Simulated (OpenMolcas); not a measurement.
**Pt⁶⁺ among point charges: CASSCF and CASPT2 levels and susceptibility**

Aim: the splitting of the states of Pt⁶⁺ in the field of 6 point charges, its lowest levels with spin-orbit coupling and its magnetic susceptibility.

Method: state-averaged CASSCF and CASPT2, spin-orbit coupling by RASSI with atomic mean-field integrals. Code: OpenMolcas 26.06.

### Step 1. The atom as given

```
Species                           : Pt⁶⁺ (platinum, Z = 78, 72 electrons)
Basis                             : ANO-RCC-VTZP [8s7p5d3f1g], 84 functions
Scalar Hamiltonian                : DKH2, point nucleus
Inactive shells                   : 1s 2s 2p 3s 3p 3d 4s 4p 4d 4f 5s 5p
Active space                      : 4 electrons in 5 orbitals (5d)
Some configurations of this space : 5d4
Orbitals                          : optimised for each spin and parity, averaged over all roots
```

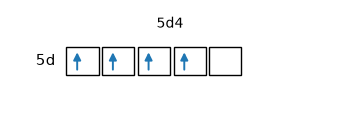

Outer shells as boxes.

The ion sits among 6 point charges of -0.85 e arranged as a tetragonal octahedron (D4h), 2.08 Å from the ion, with the axial distance 1.997 Å.

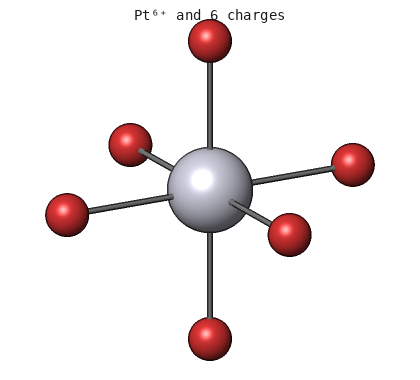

The ion and the point charges (red).

Each step is its own input file, run in one work folder so that later steps find the files of earlier ones. Labels, J, g values, rates, χT and fits are worked out afterwards by a script from the matrices that RASSI stores. The input lists half of the charges; inversion (Group=XYZ) makes the rest.

### Step 2. One- and two-electron integrals

a.inp reads:

```
&GATEWAY
Coord
1

Pt 0.0 0.0 0.0
Basis=ANO-RCC-VTZP
Group=XYZ
NoMove
AngMom=0.0 0.0 0.0
AMFI
XField
3 Angstrom 0
2.080000 0.000000 0.000000 -0.850000
0.000000 2.080000 0.000000 -0.850000
0.000000 0.000000 1.996800 -0.850000
&SEWARD
```

Started as:

```bash
$ OMP_NUM_THREADS=1 MOLCAS_MEM=1689 MOLCAS_PROJECT=a pymolcas a.inp > a.log
```

Standard output:

```text
Basis set label: PT.ANO-RCC...8S7P5D3F1G.

      Electronic valence basis set:
      ------------------
      Associated Effective Charge  78.000000 au
      Associated Actual Charge     78.000000 au
      Nuclear Model: Point charge

      Shell  nPrim  nBasis  Cartesian Spherical Contaminant
         s      24       8        X
         p      21       7        X
         d      15       5                 X
         f      11       3                 X
         g       4       1                 X
                  Relativistic Douglas-Kroll-Hess integrals:
                    - DKH order of Hamiltonian: 2
                    - DKH order of Properties : 0
                  Atomic mean-field integrals
```

### Step 3. CASSCF: quintets of even parity, 5 roots

a.inp reads:

```
&RASSCF
FileOrb=start.orb
Symmetry=1
Spin=5
nActEl=4 0 0
Inactive=15 19
Ras2=5 0
CIRoot=5 5 1
SDav=5
CIMx=300
Iter=120 100
PrWF=0.3
OrbListing=Nothing
MaxOrb=0
>>> COPY $Project.JobIph JOB001
```

Started as:

```bash
$ OMP_NUM_THREADS=1 MOLCAS_MEM=1689 MOLCAS_PROJECT=a pymolcas a.inp > a.log
```

start.orb holds the contracted functions of the basis, ordered by shell, or the orbitals of the step before.

Standard output, cut to the lines that bear on the results:

```text
[...]
      Number of active orbitals                  5
[...]
      Spin quantum number                      2.0
[...]
      Active orbitals                            5   0
[...]
      Number of CSFs                             5
      Number of root(s) required                 5
[...]
      Convergence after  8 iterations
[...]
      Natural orbitals and occupation numbers for root  1
      sym 1:   1.000000   1.000000   0.000000   1.000000   1.000000
      Natural orbitals and occupation numbers for root  2
      sym 1:   1.000000   1.000000   1.000000   0.000000   1.000000
      Natural orbitals and occupation numbers for root  3
      sym 1:   1.000000   1.000000   1.000000   0.000000   1.000000
::    RASSCF root number  1 Total energy: -18395.41712247
::    RASSCF root number  2 Total energy: -18395.41262705
::    RASSCF root number  3 Total energy: -18395.40471432
::    RASSCF root number  4 Total energy: -18395.40471432
::    RASSCF root number  5 Total energy: -18395.40242140
```

### Step 4. Reference wave functions, triplets of even parity, 45 roots

a.inp reads:

```
&RASSCF
FileOrb=start.orb
Symmetry=1
Spin=3
nActEl=4 0 0
Inactive=15 19
Ras2=5 0
CIRoot=45 45 1
SDav=45
CIMx=300
Iter=120 100
PrWF=0.3
OrbListing=Nothing
MaxOrb=0
>>> COPY $Project.JobIph JOB002
```

Standard output, cut to the lines that bear on the results:

```text
[...]
      Number of active orbitals                  5
[...]
      Spin quantum number                      1.0
[...]
      Active orbitals                            5   0
[...]
      Number of CSFs                            45
      Number of root(s) required                45
[...]
      Convergence after  7 iterations
[...]
      Natural orbitals and occupation numbers for root  1
      sym 1:   1.578242   0.998146   0.246962   0.998146   0.178504
      Natural orbitals and occupation numbers for root  2
      sym 1:   0.371029   1.510044   0.128072   1.000960   0.989895
      Natural orbitals and occupation numbers for root  3
      sym 1:   0.989895   1.000960   0.128072   1.510044   0.371029
::    RASSCF root number  1 Total energy: -18395.32391621
::    RASSCF root number  2 Total energy: -18395.32322666
::    RASSCF root number  3 Total energy: -18395.32322666
[...]
::    RASSCF root number 27 Total energy: -18395.28807881
::    RASSCF root number 28 Total energy: -18395.28436681
::    RASSCF root number 29 Total energy: -18395.28390750
::    RASSCF root number 30 Total energy: -18395.28390750
```

### Step 5. Reference wave functions, singlets of even parity, 50 roots

a.inp reads:

```
&RASSCF
FileOrb=start.orb
Symmetry=1
Spin=1
nActEl=4 0 0
Inactive=15 19
Ras2=5 0
CIRoot=50 50 1
SDav=50
CIMx=300
Iter=120 100
PrWF=0.3
OrbListing=Nothing
MaxOrb=0
>>> COPY $Project.JobIph JOB003
```

Standard output, cut to the lines that bear on the results:

```text
[...]
      Number of active orbitals                  5
[...]
      Spin quantum number                      0.0
[...]
      Active orbitals                            5   0
[...]
      Number of CSFs                            50
      Number of root(s) required                50
[...]
      Convergence after  7 iterations
[...]
      Natural orbitals and occupation numbers for root  1
      sym 1:   0.044497   0.543953   1.417142   0.997204   0.997204
      Natural orbitals and occupation numbers for root  2
      sym 1:   0.099965   0.540376   1.361695   0.998982   0.998982
      Natural orbitals and occupation numbers for root  3
      sym 1:   0.287534   0.843727   0.315751   1.276494   1.276494
::    RASSCF root number  1 Total energy: -18395.27735858
::    RASSCF root number  2 Total energy: -18395.27727798
::    RASSCF root number  3 Total energy: -18395.27536813
[...]
::    RASSCF root number 27 Total energy: -18395.21819165
::    RASSCF root number 28 Total energy: -18395.21819165
::    RASSCF root number 29 Total energy: -18395.20167610
::    RASSCF root number 30 Total energy: -18395.20167610
```

### Step 6. RASSI: spin-orbit coupling between the states

a.inp reads:

```
&RASSI
NrOfJobIphs=3 5 45 50
1 2 3 4 5
1 2 3 4 5 6 7 8 9 10 11 12 13 14 15 16 17 18 19 20 21 22 23 24 25 26 27
28 29 30 31 32 33 34 35 36 37 38 39 40 41 42 43 44 45
1 2 3 4 5 6 7 8 9 10 11 12 13 14 15 16 17 18 19 20 21 22 23 24 25 26 27
28 29 30 31 32 33 34 35 36 37 38 39 40 41 42 43 44 45 46 47 48 49 50
IphNames
JOB001
JOB002
JOB003
EJob
SpinOrbit
DIPRint=1.0
SOCoupling=1000.0
Subsets=2
Property=9
'ANGMOM' 1 'ANGMOM' 2 'ANGMOM' 3 'MLTPL  1' 1 'MLTPL  1' 2 'MLTPL  1' 3
'AMFI' 1 'AMFI' 2 'AMFI' 3
SOProperty=3
'ANGMOM' 1 'ANGMOM' 2 'ANGMOM' 3
```

Standard output, cut to the lines that bear on the results:

```text
SPIN-FREE ENERGIES:
  (Shifted by EMIN (a.u.) =     -18395.4171224709)
 SF State       Relative EMIN(au)   Rel lowest level(eV)    D:o, cm**(-1)      L_eff
     1             0.0000000000        0.0000000000              0.0000         2.0
     2             0.0044954240        0.1223267199            986.6315         2.0
     3             0.0124081481        0.3376429107           2723.2737         2.0
     4             0.0124081481        0.3376429107           2723.2737         2.0
     5             0.0147010731        0.4000365783           3226.5126         2.0
     6             0.0932062655        2.5362716906          20456.4108         4.7
     7             0.0938958150        2.5550352885          20607.7494         4.7
     8             0.0938958150        2.5550352885          20607.7494         4.7
     9             0.0976442935        2.6570365865          21430.4453         5.0
    10             0.0993443740        2.7032981323          21803.5699         5.0
[...]
Eigenvalues of complex Hamiltonian:
   -----------------------------------
  (Shifted by EMIN (a.u.) =     -18395.4171224709)
 SO State       Relative EMIN(au)   Rel lowest level(eV)    D:o, cm**(-1)     J-value
     1            -0.0883439962        0.0000000000              0.0000         0.1
     2            -0.0573261616        0.8440382791           6807.6278         0.7
     3            -0.0573261616        0.8440382788           6807.6278         0.7
     4            -0.0552066894        0.9017120561           7272.7982         1.0
     5            -0.0326279343        1.5161112816          12228.2622         1.1
     6            -0.0319191832        1.5353973807          12383.8150         2.0
     7            -0.0304178170        1.5762516369          12713.3268         1.2
     8            -0.0286020553        1.6256610295          13111.8405         1.8
     9            -0.0286020553        1.6256610298          13111.8405         1.8
    10            -0.0149161934        1.9980723042          16115.5400         2.4
    11            -0.0105736624        2.1162385932          17068.6154         2.4
[...]
```

These steps: 25 s of run time, 1 thread of Arm Neoverse V2, shared host.

States without spin-orbit coupling:

```csv
state,degeneracy,E (cm-1),free-ion L (%)
5A1,1,0,D (100)
5B1,1,987,D (100)
5E,2,2723,D (100)
5B2,1,3227,D (100)
3A2,1,20456,H (80)
3E,2,20608,H (84)
3A1,1,21430,H (97)
3B1,1,21804,H (99)
3B2,1,22709,H (80)
3E,2,22868,H (85)
3E,2,23048,H (65)
3A2,1,23093,H (66)
3A2,1,24771,H (40)
3E,2,24821,H (38)
3B1,1,24841,F (99)
3E,2,25867,F (79)
3B2,1,26032,F (76)
3A1,1,26276,G (99)
3A2,1,27459,G (70)
3A1,1,27474,G (94)
3E,2,27533,F (49)
3B1,1,27565,G (99)
3E,2,27985,P (38)
3A2,1,28322,P (37)
```

With spin-orbit coupling:

```tsv
E (cm-1)	Degeneracy	Label	2S+1	g
0.0	1	A1	5	
6808	2	E	5	0.00 0.00 3.12
7273	1	A2	5	
12228	1	B1	5	
12384	1	A1	5	
12713	1	B2	5	
13112	2	E	5	0.00 0.00 2.14
16116	1	B1	5	
17069	1	B2	5	
17095	2	E	5	0.00 0.00 1.55
17707	1	A2	5	
17747	2	E	5	0.00 0.00 5.90
19493	1	A1	5	
19679	2	E	5	0.00 0.00 0.09
19687	1	B1	5	
19923	1	A1	5	
19946	2	E	5	0.00 0.00 6.07
19985	1	A2	5	
19992	1	B2	5	
27325	1	A1	3	
29193	1	B2	3	
29222	2	E	3	0.00 0.00 5.02
29666	1	B1	3	
29706	1	A1	3
```

The table of states holds 24 of 76 computed; the rest, higher up, is left out. Principal g values are given for doublets only; a zero marks a field direction without first-order Zeeman splitting.

Powder χT (cm³ K/mol): 0.00 at 2 K, 0.00 at 5 K, 0.00 at 10 K, 0.00 at 20 K, 0.01 at 50 K, 0.01 at 100 K, 0.02 at 150 K, 0.02 at 200 K, 0.03 at 250 K, 0.03 at 300 K.

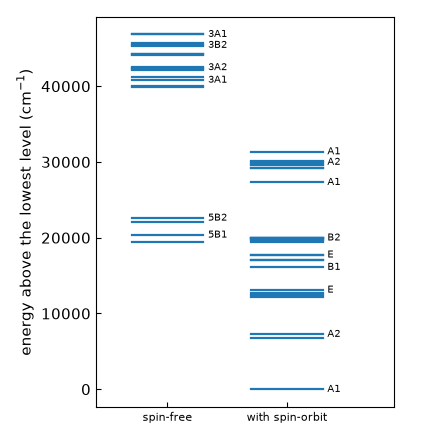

The states in the field without (left) and with (right) spin-orbit coupling.

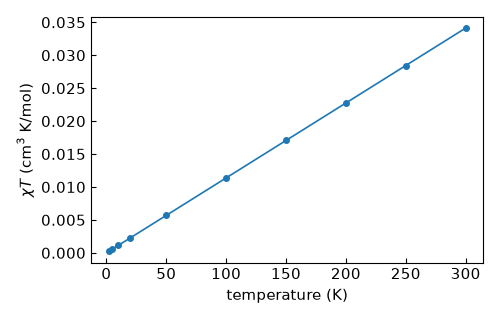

χT against temperature.

[end of part 1 of 2]
